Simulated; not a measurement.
Single-point calculation, with input and output: C₄H₁₃NSi

The run: single-point calculation of C₄H₁₃NSi (SiH2Me(NMeEt)). Method and program: UKS revPBE0-d3bj/def2-mTZVP.

The geometry comes from this level: r2SCAN-D4/def2-SVP. Figures and captions count atoms from 1; the log counts them from 0 in places.

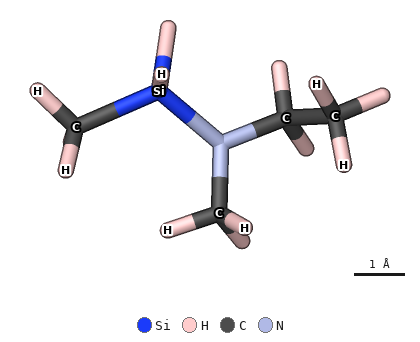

*The structure (stick view, seen at a tilt).*

### Input
```yaml
crystal:
  periodic: [false, false, false]
  atoms:
    - {symbol: Si, position_ang: [0.643620, 1.300492, 0.250688]}
    - {symbol: H, position_ang: [1.489907, 1.089772, 1.480963]}
    - {symbol: H, position_ang: [1.576119, 1.648590, -0.866265]}
    - {symbol: C, position_ang: [-0.529242, 2.718290, 0.619227]}
    - {symbol: H, position_ang: [0.049960, 3.636334, 0.811360]}
    - {symbol: H, position_ang: [-1.142900, 2.529612, 1.514682]}
    - {symbol: H, position_ang: [-1.204587, 2.909749, -0.229975]}
    - {symbol: N, position_ang: [-0.235861, -0.106774, -0.284114]}
    - {symbol: C, position_ang: [-1.431633, -0.554609, 0.399579]}
    - {symbol: C, position_ang: [0.407680, -1.117612, -1.111494]}
    - {symbol: C, position_ang: [1.094226, -2.247243, -0.342631]}
    - {symbol: H, position_ang: [-2.136496, -1.015718, -0.318961]}
    - {symbol: H, position_ang: [-1.244753, -1.300723, 1.199905]}
    - {symbol: H, position_ang: [-1.953464, 0.296830, 0.864122]}
    - {symbol: H, position_ang: [-0.353376, -1.548710, -1.794066]}
    - {symbol: H, position_ang: [1.148268, -0.614352, -1.757740]}
    - {symbol: H, position_ang: [1.555728, -2.968473, -1.036443]}
    - {symbol: H, position_ang: [1.885632, -1.851565, 0.314906]}
    - {symbol: H, position_ang: [0.381159, -2.803881, 0.286257]}
basis:
  gaussian: {orbitals: def2-mTZVP, fitting: {mean_field: cc-pVTZ-jkfit}}
magnetization: {spin_polarized: true, initial_magnetization: 0}
hamiltonian: {xc: {name: revPBE0}, dispersion: d3bj}
output: {forces: true}
```

Machine: 4 threads of Intel Xeon @ 2.50GHz, 180 GiB of memory available, shared host.

Command:
```bash
dft run in.yaml --threads 4 --pin off --events-out ev --progress --plain --max-ram 4787MiB
```

### Output
```
Functional definition: revPBE0
  name "revPBE0"
  cite "Zhang & Yang, Phys. Rev. Lett. 80, 890 (1998) doi:10.1103/PhysRevLett.80.890"
  cite "Adamo & Barone, J. Chem. Phys. 110, 6158 (1999) doi:10.1063/1.478522"
  cite "Perdew, Burke & Ernzerhof, Phys. Rev. Lett. 77, 3865 (1996) doi:10.1103/PhysRevLett.77.3865"
  parameter a = 0.25
  parameter kappa = 1.245
  parameter beta = 0.06672455060314922
  exchange = (1 - a)*pbe_x(kappa = kappa, mu = beta*pi^2/3) + a*exact_x
  correlation = pbe_c(beta = beta)
906 factors; integrals over basis functions are off by at most 1.6e-1 eV
mean field evaluation 1: about -13712.5783 eV, gradient 5.5e1 eV
mean field evaluation 2: about -13702.5705 eV, gradient 6.9e1 eV
mean field evaluation 4: about -13725.9461 eV, gradient 3.9e0 eV
mean field evaluation 8: about -13726.0099 eV, gradient 4.6e-2 eV
mean field -13726.00990687 eV, -504.4215602536 hartree, gradient 4.2e-5 eV, S^2 0.000000; 0 other end points of the search recorded, 0 dependent functions left out
the calculation of the forces begins
reference -13726.00995954 eV, -504.4215621895 hartree; 29, 29 occupied and 127, 127 virtual orbitals, 906 factors
Total energy: -13726.94960463 eV, -504.4560935097 hartree
Atom 0 at     0.643620     1.300492     0.250688 Å, force    -0.039786    -0.214890    -0.067477 eV/Å
Atom 1 at     1.489907     1.089772     1.480963 Å, force    -0.069697    -0.007417    -0.110438 eV/Å
Atom 2 at     1.576119     1.648590    -0.866265 Å, force    -0.049251    -0.033633     0.084698 eV/Å
Atom 3 at    -0.529242     2.718290     0.619227 Å, force    -0.164623     0.188127     0.067516 eV/Å
Atom 4 at     0.049960     3.636334     0.811360 Å, force    -0.164922    -0.215139    -0.052805 eV/Å
Atom 5 at    -1.142900     2.529612     1.514682 Å, force     0.153831     0.065762    -0.248394 eV/Å
Atom 6 at    -1.204587     2.909749    -0.229975 Å, force     0.182742    -0.043460     0.243422 eV/Å
Atom 7 at    -0.235861    -0.106774    -0.284114 Å, force     0.109973     0.135883     0.022824 eV/Å
Atom 8 at    -1.431633    -0.554609     0.399579 Å, force    -0.248267    -0.103476     0.171723 eV/Å
Atom 9 at     0.407680    -1.117612    -1.111494 Å, force    -0.003492     0.010146    -0.267544 eV/Å
Atom 10 at     1.094226    -2.247243    -0.342631 Å, force     0.082644    -0.135674     0.147475 eV/Å
Atom 11 at    -2.136496    -1.015718    -0.318961 Å, force     0.214911     0.137481     0.188943 eV/Å
Atom 12 at    -1.244753    -1.300723     1.199905 Å, force    -0.021115     0.232580    -0.237901 eV/Å
Atom 13 at    -1.953464     0.296830     0.864122 Å, force     0.150877    -0.238352    -0.146637 eV/Å
Atom 14 at    -0.353376    -1.548710    -1.794066 Å, force     0.224826     0.125609     0.212927 eV/Å
Atom 15 at     1.148268    -0.614352    -1.757740 Å, force    -0.211502    -0.157745     0.195796 eV/Å
Atom 16 at     1.555728    -2.968473    -1.036443 Å, force    -0.115847     0.191423     0.157700 eV/Å
Atom 17 at     1.885632    -1.851565     0.314906 Å, force    -0.221244    -0.099235    -0.182993 eV/Å
Atom 18 at     0.381159    -2.803881     0.286257 Å, force     0.189941     0.162011    -0.178833 eV/Å
Dipole moment:    -0.148643    -0.069844     0.007955 e Å
```

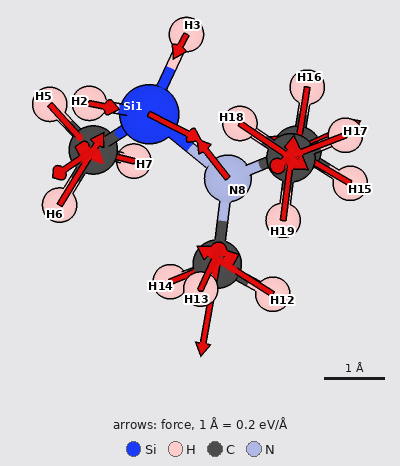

*Forces on the atoms as red arrows (ball-and-stick view, seen at a tilt; atoms are numbered from 1 in the order of the input).*

The largest act on H13, H15, H16 (0.33 eV/Å); C9 (0.32 eV/Å); H12, H14 (0.32 eV/Å); H7, H19 (0.31 eV/Å), among others. The geometry is not a stationary point of this energy.

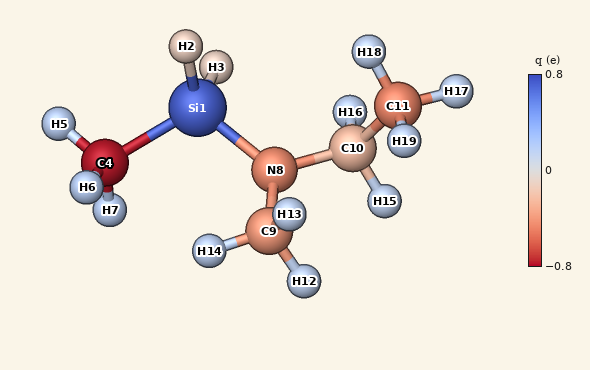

*Mulliken charges, as the colour of each atom (ball-and-stick view, seen at a tilt; atoms are numbered from 1 in the order of the input).*

By element: Si +0.71, H −0.12 to +0.18, C −0.76 to −0.23 and N −0.44 e.

### Results in brief

- outcome: converged
- total energy: −13726.9496 eV
- mean-field energy: −13726.0100 eV
- dispersion energy: −0.9396 eV
- SCF solution under orbital rotations: stable
- largest force (length of the vector): 0.334 eV/Å
- dipole moment: 0.79 D
- wall time: 9 s (CPU time 26 s)
- peak memory: 0.48 GiB
